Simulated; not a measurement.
**B_i (4-fold void) (+3) in a 54-atom cell of BP (F-43m)**

How does the lattice of BP (F-43m) respond to B_i (4-fold void) at charge +3, and which states lie at the filling edge? The model is a cell of 54 host atoms with 1 B put in.

Program: an electronic-structure code. Level of theory: plane-wave PAW DFT, r2SCAN; relaxation and single points of a defect supercell at fixed charge in a uniform background. Results are calculated unless marked as measured.

## (1) The structure

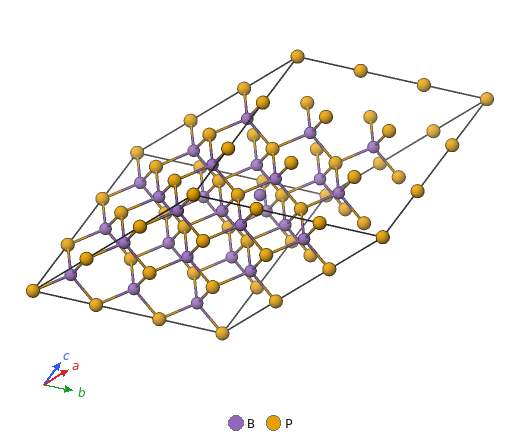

The starting structure, seen from a free direction (boron purple, phosphorus orange). Bonds to atoms that aren't drawn are left out. Some periodic images of atoms are drawn too.

The cell holds 55 atoms: 28 B and 27 P. Cell: a = 9.623 Å, b = 9.623 Å, c = 9.623 Å, α = 60.0°, β = 60.0°, γ = 60.0°. It derives from BP (space group F-43m). Nearest the centre at fractional (0.750, 0.083, 0.750): B55 at 0.00 Å, B41 at 1.96 Å, B37 at 1.96 Å, B5 at 1.96 Å, B47 at 1.96 Å, P36 at 2.27 Å, P52 at 2.27 Å, P22 at 2.27 Å. The cell carries charge +3.

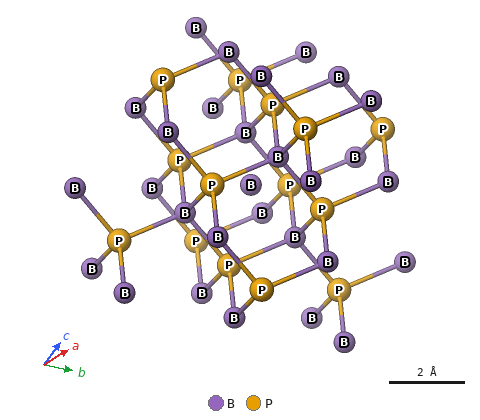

The atoms within 5 Å of the centre.

Coordinates:

```xyz
55
Lattice="0.0000 6.8048 6.8048 6.8048 0.0000 6.8048 6.8048 6.8048 0.0000" Properties=species:S:1:pos:R:3 pbc="T T T"
B     0.0000    0.0000    0.0000
P     3.4024    3.4024    3.4024
B     2.2683    2.2683    0.0000
P     5.6707    5.6707    3.4024
B     4.5365    4.5365    0.0000
P     7.9389    7.9389    3.4024
B     2.2683    0.0000    2.2683
P     5.6707    3.4024    5.6707
B     4.5365    2.2683    2.2683
P     7.9389    5.6707    5.6707
B     6.8048    4.5365    2.2683
P    10.2072    7.9389    5.6707
B     4.5365    0.0000    4.5365
P     7.9389    3.4024    7.9389
B     6.8048    2.2683    4.5365
P    10.2072    5.6707    7.9389
B     9.0731    4.5365    4.5365
P    12.4755    7.9389    7.9389
B     0.0000    2.2683    2.2683
P     3.4024    5.6707    5.6707
B     2.2683    4.5365    2.2683
P     5.6707    7.9389    5.6707
B     4.5365    6.8048    2.2683
P     7.9389   10.2072    5.6707
B     2.2683    2.2683    4.5365
P     5.6707    5.6707    7.9389
B     4.5365    4.5365    4.5365
P     7.9389    7.9389    7.9389
B     6.8048    6.8048    4.5365
P    10.2072   10.2072    7.9389
B     4.5365    2.2683    6.8048
P     7.9389    5.6707   10.2072
B     6.8048    4.5365    6.8048
P    10.2072    7.9389   10.2072
B     9.0731    6.8048    6.8048
P    12.4755   10.2072   10.2072
B     0.0000    4.5365    4.5365
P     3.4024    7.9389    7.9389
B     2.2683    6.8048    4.5365
P     5.6707   10.2072    7.9389
B     4.5365    9.0731    4.5365
P     7.9389   12.4755    7.9389
B     2.2683    4.5365    6.8048
P     5.6707    7.9389   10.2072
B     4.5365    6.8048    6.8048
P     7.9389   10.2072   10.2072
B     6.8048    9.0731    6.8048
P    10.2072   12.4755   10.2072
B     4.5365    4.5365    9.0731
P     7.9389    7.9389   12.4755
B     6.8048    6.8048    9.0731
P    10.2072   10.2072   12.4755
B     9.0731    9.0731    9.0731
P    12.4755   12.4755   12.4755
B     5.6707   10.2072    5.6707
```

Screening for the image-charge correction: ε∞ = 9.31, ε0 = 9.42, computed on the host (DFPT, PBEsol, on the r2SCAN cell), and a cell off the functional's own equilibrium shifts the ionic part.

The cell's shortest repeat is 9.6 Å.

The run is spin-polarised, with the moment locked to 2 μB.

## (2) Relaxation, r2SCAN

Each atom starts 0.05 Å or so off its site in a random direction: a symmetric start keeps its symmetry, and would miss off-centre moves and Jahn–Teller distortions. Forces are taken on a 2×2×2 shifted mesh. The cell holds 3 electrons fewer than the neutral one, with a uniform background that keeps it neutral on the whole. The moment is locked at 2 μB to get this spin state; other moments, where tried, are runs of their own.

Input file qp3_M2.relax/input.yaml:

```yaml
crystal:
  lattice:
    - [0.0, 2.26826757, 2.26826757]
    - [2.26826757, 0.0, 2.26826757]
    - [2.26826757, 2.26826757, 0.0]
  atoms:
    - { symbol: B, position: [0.0, 0.0, 0.0] }
    - { symbol: P, position: [0.75, 0.75, 0.75] }
  supercell: [3, 3, 3]
  defects: [{ interstitial: { symbol: B, position: [0.75, 0.083333, 0.75] } }]
total_charge: 3
basis:
  ecutwfc: 500
  xc_grid: 2
hamiltonian:
  xc: r2scan
kpoints:
  mp_grid: { grid: [2, 2, 2], shift: [0.5, 0.5, 0.5] }
magnetization:
  spin_polarized: true
  initial_magnetization: 2
  spin_locking: { lock_magnetization: hard }
scf:
  occupations: { method: fixed }
  max_iter: 100
output:
  forces: true
  charged_corrections: { epsilon: 9.31, static_epsilon: 9.42 }
relax:
  f_tol: 0.02
  max_steps: 80
  random_displacement: { amplitude: 0.05, seed: 4976 }
checkpoint:
  write: "../qp3_M2.relax.run"
  compress: false
  write_wavefunctions: true
  write_every: 100000
```

Command:

```sh
$ dft run input.yaml --threads 4 --pin off --max-ram 7536MiB --backend cpu --events-out ev --progress --plain --runs-dir out
```

Numbers of over 12 decimals in the logs are rounded to 6 here.

The log of the run:

```text
[... repeated set-up lines and file paths are left out, and long positions are rounded to six places ...]
Warning: This run holds its total moment fixed (magnetization.spin_locking.lock_magnetization: hard) and mixes its density by anderson or broyden (scf.mixing.algorithm, typed or taken by auto). [...]
Engine: dft, aarch64-unknown-linux-gnu
Pseudopotentials: kind: paw
Pseudopotential: B, paw, valence charge 3, recommended cutoff 500 eV (meta_gga), B.paw
Pseudopotential: P, paw, valence charge 5, recommended cutoff 500 eV (meta_gga), P.paw
Functional definition: r2SCAN
  parameter k0 = 0.174
  parameter k1 = 0.065
  parameter a1 = 4.9479
  exchange = r2scan_x(k0 = k0, k1 = k1, a1 = a1)
  correlation = r2scan_c
Crystal: 55 atoms, lattice volume = 630.197 Å³
Basis set: ecut = 500 eV, 16049 PW (Γ), exchange–correlation on 144×144×144 points (8 copies of the dense FFT grid, shifted against one another)
Bands: 164, of which v1, the nominal top of the filled ones, is band 108 counted from 1 (107 counted from 0)
Symmetry: 1 space group operations
k-points: 4 of 8 (time reversal used)
Non-local potential: B, projectors of the file, l = 0: 2, l = 1: 2, l = 2: 1
Non-local potential: P, projectors of the file, l = 0: 2, l = 1: 2, l = 2: 2
PAW form: soft (Blöchl's): semilocal exchange-correlation on the pseudo side does not see the compensation charge
PAW frozen core: B, regenerated for the run's functional (the file was generated under x = pbe(κ = 0.804, μ = 0.219515), c = pbe(β = 0.066725))
PAW frozen core: P, regenerated for the run's functional (the file was generated under x = pbe(κ = 0.804, μ = 0.219515), c = pbe(β = 0.066725))
PAW one-centre angular grid: B, 302 points (default); XC on 160 Gauss nodes
PAW one-centre angular grid: P, 302 points (default); XC on 160 Gauss nodes
Initial density: superposition of atomic densities (chi_scale 0.1, normalization cell)
Starting moments: Σ|m| = 2 μB on 55 of 55 sites
Initial wavefunctions: pseudopotential atomic-orbital guess
Functional: x = r2scan, c = r2scan; τ floored in thin density (d = 2e-4 eV/Å³)
SCF iter   1: F=—  HF=-24938.165773 eV  |F-HF|=—  |Δ(HF+E_count)|=         —  Δρ=4.29e-2 (↑4.29e-2 ↓4.23e-2)  dr2=4.86e1  dr2_τ=1.33e0  dr2_m=2.76e-2  M=2.000 μB ∫|m|=2.000 μB  β_m=1.20  ethr=3.10e-3  ⟨swp⟩=5.0  Hψ=4612  notcnv=0  defer=407
preconditioner: auto → Resta (q_TF=auto, 2.282 Å⁻¹)  ε∞=4.5  [insulator: Δε(μ)=0.218 eV  Ē_g=11.646 eV  n_scr=136 (ndim 8)  ℏωp=21.7 eV  f_vac=0.000  ε∞_Penn≈4.5]
spin=Collinear: Resta preconditioning applied to the charge; magnetization (m = ρ↑ − ρ↓) channel mixes plain (no charge-response kernel on spin).
SCF iter   2: F=—  HF=-24930.967338 eV  |F-HF|=—  |Δ(HF+E_count)|=    7.20e0  Δρ=2.95e-2 (↑2.95e-2 ↓2.94e-2)  dr2=2.19e1  dr2_τ=3.88e-2  dr2_m=1.58e-3  M=2.000 μB ∫|m|=2.046 μB  β_m=1.20  ethr=3.10e-3  ⟨swp⟩=2.8  Hψ=2190  notcnv=0  defer=428  κ⁻¹=1.0e0(r=1)
SCF iter   3: F=—  HF=-24927.572827 eV  |F-HF|=—  |Δ(HF+E_count)|=    3.39e0  Δρ=1.03e-2 (↑1.01e-2 ↓1.03e-2)  dr2=2.44e0  dr2_τ=9.21e-3  dr2_m=9.45e-4  M=2.000 μB ∫|m|=2.124 μB  β_m=1.20  ethr=3.10e-3  ⟨swp⟩=2.5  Hψ=1804  notcnv=0  defer=429  κ⁻¹=5.5e-2(r=2)
SCF iter   4: F=—  HF=-24927.527702 eV  |F-HF|=—  |Δ(HF+E_count)|=   4.51e-2  Δρ=5.02e-3 (↑5.02e-3 ↓5.02e-3)  dr2=6.61e-1  dr2_τ=1.64e-3  dr2_m=1.53e-4  M=2.000 μB ∫|m|=2.088 μB  β_m=1.20  ethr=1.13e-3  ⟨swp⟩=3.0  Hψ=1782  notcnv=0  defer=432  κ⁻¹=7.7e-3(r=3)
SCF iter   5: F=—  HF=-24927.497489 eV  |F-HF|=—  |Δ(HF+E_count)|=   3.02e-2  Δρ=1.06e-3 (↑9.99e-4 ↓1.06e-3)  dr2=1.82e-2  dr2_τ=4.72e-4  dr2_m=2.62e-4  M=2.000 μB ∫|m|=2.052 μB  β_m=1.20  ethr=3.06e-4  ⟨swp⟩=3.5  Hψ=1957  notcnv=0  defer=432  κ⁻¹=1.5e-4(r=4)
SCF iter   6: F=—  HF=-24927.502335 eV  |F-HF|=—  |Δ(HF+E_count)|=   4.85e-3  Δρ=5.95e-4 (↑5.95e-4 ↓5.76e-4)  dr2=4.38e-3  dr2_τ=1.87e-4  dr2_m=4.55e-5  M=2.000 μB ∫|m|=2.072 μB  β_m=1.20  ethr=8.40e-6  ⟨swp⟩=3.1  Hψ=1811  notcnv=0  defer=432  κ⁻¹=5.8e-5(r=5)
SCF iter   7: F=—  HF=-24927.504211 eV  |F-HF|=—  |Δ(HF+E_count)|=   1.88e-3  Δρ=2.87e-4 (↑2.87e-4 ↓2.87e-4)  dr2=9.92e-4  dr2_τ=2.99e-5  dr2_m=1.37e-5  M=2.000 μB ∫|m|=2.073 μB  β_m=1.20  ethr=2.03e-6  ⟨swp⟩=3.0  Hψ=2188  notcnv=0  defer=432  κ⁻¹=2.2e-5(r=6)
SCF iter   8: F=—  HF=-24927.504872 eV  |F-HF|=—  |Δ(HF+E_count)|=   6.61e-4  Δρ=9.50e-5 (↑8.53e-5 ↓9.50e-5)  dr2=1.12e-4  dr2_τ=1.69e-6  dr2_m=2.06e-6  M=2.000 μB ∫|m|=2.067 μB  β_m=1.20  ethr=4.59e-7  ⟨swp⟩=2.5  Hψ=1750  notcnv=0  defer=432  κ⁻¹=5.2e-6(r=7)
SCF iter   9: F=—  HF=-24927.504949 eV  |F-HF|=—  |Δ(HF+E_count)|=   7.66e-5  Δρ=2.33e-5 (↑2.07e-5 ↓2.33e-5)  dr2=7.08e-6  dr2_τ=2.72e-7  dr2_m=5.24e-7  M=2.000 μB ∫|m|=2.068 μB  β_m=1.20  ethr=4.63e-9  ⟨swp⟩=3.0  Hψ=4031  notcnv=0  κ⁻¹=5.8e-7(r=8)
SCF iter  10: F=—  HF=-24927.504945 eV  |F-HF|=—  |Δ(HF+E_count)|=   3.56e-6  Δρ=1.04e-5 (↑1.04e-5 ↓1.02e-5)  dr2=1.69e-6  dr2_τ=1.32e-7  dr2_m=3.71e-8  M=2.000 μB ∫|m|=2.068 μB  β_m=1.20  ethr=3.28e-9  ⟨swp⟩=4.5  Hψ=3209  notcnv=0  κ⁻¹=9.5e-8(r=8)
SCF iter  11: F=-24927.504941 eV  HF=-24927.504942 eV  |F-HF|=7.44e-7  |Δ(HF+E_count)|=   3.23e-6  Δρ=4.85e-6 (↑4.85e-6 ↓4.67e-6)  dr2=3.27e-7  dr2_τ=3.14e-8  dr2_m=8.15e-9  M=2.000 μB ∫|m|=2.068 μB  ethr=7.81e-10  ⟨swp⟩=3.5  Hψ=3076  notcnv=0
SCF 1 converged in 11 iterations: F = -24927.504941 eV  dr2 = 3.27e-7
  greatest PAW one-centre occupation: 0.779 electrons in one spin orbital (limit 2), on the P atom at site 23 (counted from 0), in its partial waves of l = 0
relax step   1: F+E_penalty+E_count = -24927.50494117 eV  Δ(F+E_penalty+E_count) = +0.000e0 eV  max|allowed force component| = 2.839e0 eV/Å  Δτ_max = 0.0000 Å  (11 SCF iters, dr2 threshold 1.00e-5 eV, accepted)
[... the SCF cycles and remarks between the steps are left out from here to the last step ...]
relax step   2: F+E_penalty+E_count = -24929.03637354 eV  Δ(F+E_penalty+E_count) = -1.531e0 eV  max|allowed force component| = 1.209e0 eV/Å  Δτ_max = 0.0792 Å  (8 SCF iters, dr2 threshold 1.00e-4 eV, accepted)
relax step   3: F+E_penalty+E_count = -24929.39887079 eV  Δ(F+E_penalty+E_count) = -3.625e-1 eV  max|allowed force component| = 6.829e-2 eV/Å  Δτ_max = 0.0527 Å  (6 SCF iters, dr2 threshold 9.14e-5 eV, accepted)
relax step   4: F+E_penalty+E_count = -24929.39314731 eV  Δ(F+E_penalty+E_count) = +5.723e-3 eV  max|allowed force component| = 1.530e-1 eV/Å  Δτ_max = 0.0719 Å  (11 SCF iters, rejected (line search))
relax step   5: F+E_penalty+E_count = -24929.40373410 eV  Δ(F+E_penalty+E_count) = -4.863e-3 eV  max|allowed force component| = 7.435e-2 eV/Å  Δτ_max = 0.0359 Å  (9 SCF iters, accepted)
[...]
SCF iter   4: F=—  HF=-24929.757032 eV  |F-HF|=—  |Δ(HF+E_count)|=   1.38e-5  Δρ=2.94e-5 (↑2.94e-5 ↓2.40e-5)  dr2=9.39e-6  dr2_τ=6.24e-8  dr2_m=1.77e-6  M=2.000 μB ∫|m|=2.108 μB  β_m=1.20  ethr=8.85e-8  ⟨swp⟩=2.5  Hψ=1711  notcnv=0  defer=432  κ⁻¹=1.3e-2(r=3)
SCF iter   5: F=—  HF=-24929.756822 eV  |F-HF|=—  |Δ(HF+E_count)|=   2.10e-4  Δρ=1.83e-5 (↑1.83e-5 ↓1.39e-5)  dr2=5.04e-6  dr2_τ=1.18e-8  dr2_m=1.10e-7  M=2.000 μB ∫|m|=2.108 μB  β_m=1.20  ethr=4.35e-9  ⟨swp⟩=2.6  Hψ=1775  notcnv=0  defer=432  κ⁻¹=1.5e-3(r=4)
SCF iter   6: F=—  HF=-24929.756822 eV  |F-HF|=—  |Δ(HF+E_count)|=   5.68e-9  Δρ=9.01e-6 (↑7.52e-6 ↓9.01e-6)  dr2=1.14e-6  dr2_τ=6.31e-9  dr2_m=2.84e-8  M=2.000 μB ∫|m|=2.108 μB  β_m=1.20  ethr=2.33e-9  ⟨swp⟩=2.0  Hψ=1753  notcnv=0  defer=432  κ⁻¹=8.8e-4(r=5)
SCF iter   7: F=—  HF=-24929.756822 eV  |F-HF|=—  |Δ(HF+E_count)|=   4.49e-7  Δρ=2.84e-6 (↑2.84e-6 ↓2.74e-6)  dr2=1.33e-7  dr2_τ=6.60e-10  dr2_m=1.31e-8  M=2.000 μB ∫|m|=2.108 μB  β_m=1.20  ethr=5.28e-10  ⟨swp⟩=2.5  Hψ=1720  notcnv=0  defer=432  κ⁻¹=1.1e-4(r=6)
SCF iter   8: F=—  HF=-24929.756822 eV  |F-HF|=—  |Δ(HF+E_count)|=   1.02e-7  Δρ=1.60e-6 (↑1.60e-6 ↓1.37e-6)  dr2=5.01e-8  dr2_τ=1.63e-10  dr2_m=1.56e-9  M=2.000 μB ∫|m|=2.108 μB  β_m=1.20  ethr=4.63e-11  ⟨swp⟩=4.6  Hψ=3916  notcnv=0  κ⁻¹=2.0e-5(r=7)
SCF iter   9: F=-24929.756822 eV  HF=-24929.756822 eV  |F-HF|=2.34e-9  |Δ(HF+E_count)|=   1.74e-8  Δρ=5.68e-7 (↑5.28e-7 ↓5.68e-7)  dr2=6.62e-9  dr2_τ=3.61e-11  dr2_m=3.46e-10  M=2.000 μB ∫|m|=2.108 μB  ethr=2.32e-11  ⟨swp⟩=3.8  Hψ=3081  notcnv=0
SCF 14 converged in 9 iterations: F = -24929.756822 eV  dr2 = 6.62e-9
relax step  14: F+E_penalty+E_count = -24929.75682228 eV  Δ(F+E_penalty+E_count) = -5.898e-3 eV  max|allowed force component| = 1.797e-2 eV/Å  Δτ_max = 0.0076 Å  (9 SCF iters, accepted)
NSCF: frozen V_eff on 4 k-points
the band table was solved once a step of the walk had ended and its energy, with any forces and stress, was formed, with the checks that follow a solve (7815 applications of the Hamiltonian). They found nothing against the state; [...]
iter 1 solved again at ethr=3.07e-12 eV; its pass at ethr=3.10e-3 eV (dr2=6.64e-9 eV) is discarded
SCF iter   1: F=—  HF=-24929.756822 eV  |F-HF|=—  |Δ(HF+E_count)|=         —  Δρ=5.68e-7 (↑5.27e-7 ↓5.68e-7)  dr2=6.63e-9  dr2_τ=3.60e-11  dr2_m=3.44e-10  M=2.000 μB ∫|m|=2.108 μB  β_m=1.20  ethr=3.07e-12  ⟨swp⟩=1.4  Hψ=3981  notcnv=0
SCF iter   2: F=-24929.756822 eV  HF=-24929.756822 eV  |F-HF|=1.33e-9  |Δ(HF+E_count)|=   2.70e-9  Δρ=3.84e-7 (↑3.83e-7 ↓3.84e-7)  dr2=3.55e-9  dr2_τ=1.29e-11  dr2_m=4.94e-11  M=2.000 μB ∫|m|=2.108 μB  ethr=3.07e-12  ⟨swp⟩=2.6  Hψ=2277  notcnv=0
SCF 15 converged in 2 iterations: F = -24929.756822 eV  dr2 = 3.55e-9
NSCF: frozen V_eff on 4 k-points
the band table was solved once a step of the walk had ended and its energy, with any forces and stress, was formed, with the checks that follow a solve (4791 applications of the Hamiltonian). They found nothing against the state; [...]
SCF converged after 2 iterations
Stability not checked: this state was not tested for a lower state beside it, because the mixer in use, unlike msr1, does not test its closes by its own steps (another_mixer; see scf.mixing.algorithm and scf.lower_state_search)
Magnetization: 2.0000 μB (109.0000 up, 107.0000 down)
Absolute magnetization: 2.1110 μB (∫|ρ↑−ρ↓|, with the PAW one-centre terms)
Spin contamination: 0.0107 ħ² per cell (⟨S²⟩ above its minimum at these occupations)
Per-site moments (μB) at R_I (Å): [(0.019629, 0.802838), (0.011118, 0.805332), (0.018535, 0.804427), [... 52 left out ...]
Free energy (F): -24929.756822 eV
Harris-Foulkes:  -24929.756822 eV  (|F-HF|=1.33e-9)
Internal energy: -24929.756822 eV  (E = F + TS)
E sigma→0 (E₀):  -24929.756822 eV
Fermi energy:    9.181060 (↑ 9.261395, ↓ 9.100725) eV
--- Per-component energies (eV) ---
  E_band       = 524.929265
  E_kinetic    = 3277.849055
  E_local      = -1805.041575  (includes V_loc(G=0)·N_el)
  E_nonlocal   = 1194.156885
  E_hartree    = 463.790114
  E_xc         = -2458.425500
  E_vxc        = -2915.187003  (∫ρ·V_xc dr)
  E_paw        = -17784.984896  (= ΣΔE_a)
  E_vpaw       = -287.529833  (= ΣTr[D̂ρ^β])
  E_aug_tail   = -0.000027  (compensation charges beyond the density's cutoff)
  E_vtau       = 133.101575  (kinetic-family band-sum trace: ∫τ·v_τ [+ j·A + Jᵃ·Aᵃ] dr)
  E_ewald      = -7814.131763
  E_core_change = -2.969116  (= ΣΔE_core)
  E_smearing   = -0.000000  (= −TS)
  E_closure    = -0.000000  (closes the sum)
  E_deformation_potential = 49.420456  (in the stress; not in F)
  Σ components = -24929.756822   (vs F -24929.756822, Δ=0.00e0)
--- Forces (eV/Å), atoms counted from 1 ---
  atom   1  B     -0.00328879    -0.00169693     0.00513817
  atom   2  P      0.00765519     0.00638120    -0.00383697
  [... 2 atoms left out ...]
  atom   5  B     -0.00547633    -0.00633701     0.00603831
  [... 16 atoms left out ...]
  atom  22  P      0.00742857     0.01073805    -0.00233302
  [... 1 atom left out ...]
  atom  24  P     -0.00021948    -0.00369655     0.00626871
  [... 11 atoms left out ...]
  atom  36  P     -0.00129515    -0.00426577    -0.00925455
  atom  37  B     -0.00129296     0.00092606     0.00206237
  [... 3 atoms left out ...]
  atom  41  B     -0.00212539    -0.00160067    -0.00212665
  [... 5 atoms left out ...]
  atom  47  B      0.00550482    -0.00486603     0.00135953
  [... 4 atoms left out ...]
  atom  52  P      0.00794541     0.00209581    -0.00436208
  [... 1 atom left out ...]
  atom  54  P      0.00399605     0.00251422    -0.00518408
  atom  55  B     -0.01248972     0.01799502     0.00591244
  max |Σ_I F_I| component: 9.51e-4 eV/Å
--- Charged-cell corrections in eV (Makov–Payne, q = +3.000 e, ε = 9.420) ---
  F (periodic)     = -24929.756822  (uncorrected; the corrections below are reported, never added to it)
  E_corr1          = +2.317363  (monopole, q²α_M/2εL)
  F Makov-Payne    = -24927.439459  (F + E_corr1; no measured alignment; for a localised charge, not one spread in a band: unchecked)
  no potential alignment in this run, which stands beside a crystal: run the host's input off dft write-host-input, and read the two finished runs by dft place-levels (neither reads a slab, a wire or a sheet, whose cell leaves a vacuum)
--- Band table (eV; the first three rows and the last of 8) ---
  k-point 0 ↑: bands = ["-7.3595", "-6.2224", "-5.5788", "-5.3704", [... 156 left out ...] "15.6037", "15.7483", "16.2822", "16.5400"]
  k-point 1 ↑: bands = ["-7.2527", "-6.2727", "-5.9434", "-5.5362", [... 156 left out ...] "15.7275", "15.8510", "15.9045", "15.9375"]
  [... further k-points left out ...]
--- Relaxed structure (14 steps of the walk, 12 accepted, 0 SCFs on fresh bases) ---
  F+E_penalty+E_count = -24929.75682228 eV   max|allowed force component| = 1.797e-2 eV/Å
  atoms:
    - { symbol: B, position: [0.001836, -0.001053, 7.053787847227677e-5] }
    - { symbol: P, position: [0.250295, 0.250067, 0.251433] }
    [... 2 atoms left out ...]
    - { symbol: B, position: [0.006667, -0.002629, 0.664370] }
    [... 16 atoms left out ...]
    - { symbol: P, position: [0.574520, 0.257515, 0.577835] }
    [... 1 atom left out ...]
    - { symbol: P, position: [0.574374, 0.257321, 0.924310] }
    [... 11 atoms left out ...]
    - { symbol: P, position: [0.574674, 0.911241, 0.924230] }
    - { symbol: B, position: [0.674407, -0.001949, -0.004422] }
    [... 3 atoms left out ...]
    - { symbol: B, position: [0.674529, -0.001795, 0.664909] }
    [... 5 atoms left out ...]
    - { symbol: B, position: [0.674503, 0.328621, 0.664834] }
    [... 4 atoms left out ...]
    - { symbol: P, position: [0.924424, 0.914163, 0.580884] }
    [... 1 atom left out ...]
    - { symbol: P, position: [0.924279, 0.914175, 0.914760] }
    - { symbol: B, position: [0.644913, 0.118568, 0.784970] }
```

Elapsed: 11 min, on 4 threads of Arm Neoverse V2, shared host; peak memory 3.6 GiB.

[end of part 1 of 2]

[Logs are printed without paths, hosts, clocks, repeated set-up lines and the standing remarks that a program may print on its own settings, such as how far it seeks lower states.]

[Hosts, paths, dates, database ids (printed as entryN), source tags and the programs' standing remarks are cut or masked in the printed files.]

[A defect's name tells the site on which it was built; relaxed atoms can leave that site.]

[For some hosts the program warned that the k-mesh of the response run may be too coarse for force constants and the static dielectric constant; such warnings are not shown here.]
